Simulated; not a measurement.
## Electronic structure of PtSe2 (slab) in real space

```cif
data_structure
_symmetry_space_group_name_H-M 'P 1'
_symmetry_Int_Tables_number 1
_cell_length_a 3.6080
_cell_length_b 3.6080
_cell_length_c 31.1213
_cell_angle_alpha 90.000
_cell_angle_beta 90.000
_cell_angle_gamma 120.000
_cell_volume 350.85
loop_
_atom_site_label
_atom_site_type_symbol
_atom_site_fract_x
_atom_site_fract_y
_atom_site_fract_z
_atom_site_occupancy
Se1 Se 0.66667 0.33333 0.45966 1
Pt1 Pt 0.00000 0.00000 0.50000 1
Se2 Se 0.33333 0.66667 0.54034 1
```

A point of a scan over the structure, not its minimum; not relaxed (largest force 1.7 eV/Å); PAW files of the earlier set (soft_1).

Level of theory: DFT PBE+D3(BJ), scalar-relativistic, plane waves, PAW.

Core electrons are frozen (PAW), and the valence fields are smoothed inside the atomic spheres.

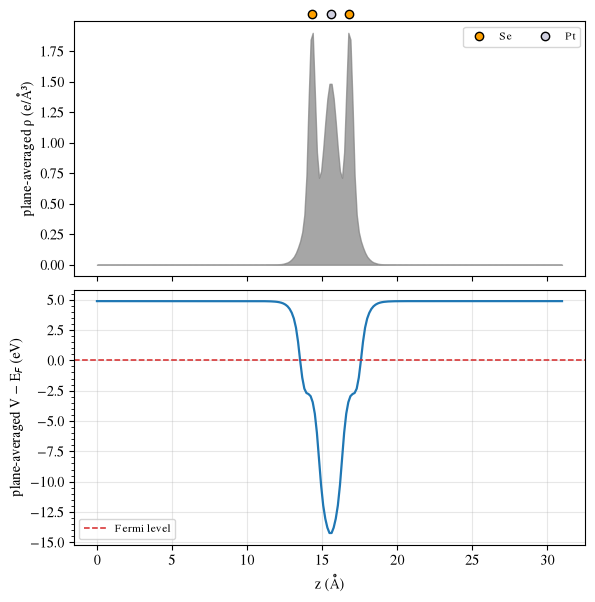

Figure 1. Plane average of the electrostatic potential energy of an electron and of the valence pseudo-density across the slab. Circles mark the heights of the atoms.

Question: How far above the Fermi level of the calculation is the vacuum level?

Answer: 4.9 eV. The slab has a gap, so the Fermi level lies inside it and this isn't a work function in the metallic sense.

Question: What are the slab's thickness and the vacuum gap?

Answer: The outermost nuclei are 2.5 Å apart, in 3 atomic planes; the vacuum between periodic images is 28.6 Å wide.

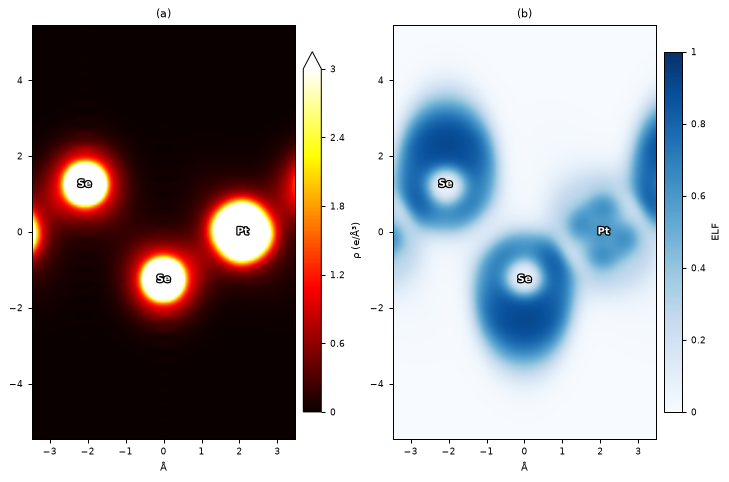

Figure 2. (a) valence electron density; (b) ELF on the (110) plane of the calculation cell, a cut from vacuum to vacuum.

Question: What does the map show?

Answer:
- Atoms in the plane: Se and Pt.
- Pt–Se (2.43 Å): ρ at the midpoint is about 0.67 e/Å³; the ELF is about 0.50 at the midpoint.
- The density dies away to nearly zero in the vacuum.
- The features right at Pt lie inside the PAW spheres, where the map follows smoothed inner orbitals and isn't to be read closely.

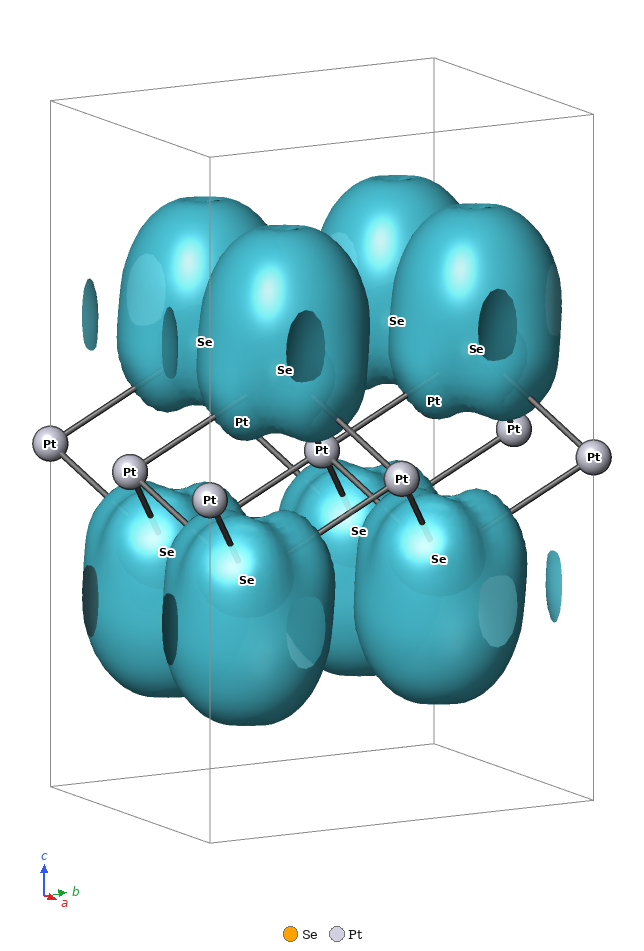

Figure 3. Isosurface of the ELF at 0.65 (cyan), seen slightly off an axis. Only the valence region is drawn (cores and ρ < 0.01 e/Å³ removed). Sticks mark near contacts.

Question: What do the ELF domains correspond to?

Answer: At this value the surface marks out two regions wrapped around Se (the valence shell of each), counted in one cell of 3 atoms. Counts are for one cell; the picture repeats the cell along the surface.

The PBE+D3(BJ) single point behind this (3 atoms in its input) took 13 s of wall time on one thread of Arm Neoverse V1, with a peak memory of 0.52 GiB. Command: `dft run input.yaml --threads 1 --pin off --max-ram 3072MiB --backend cpu --events-out ev --progress --plain --runs-dir out`. The host was shared with other jobs. The program was a development build.
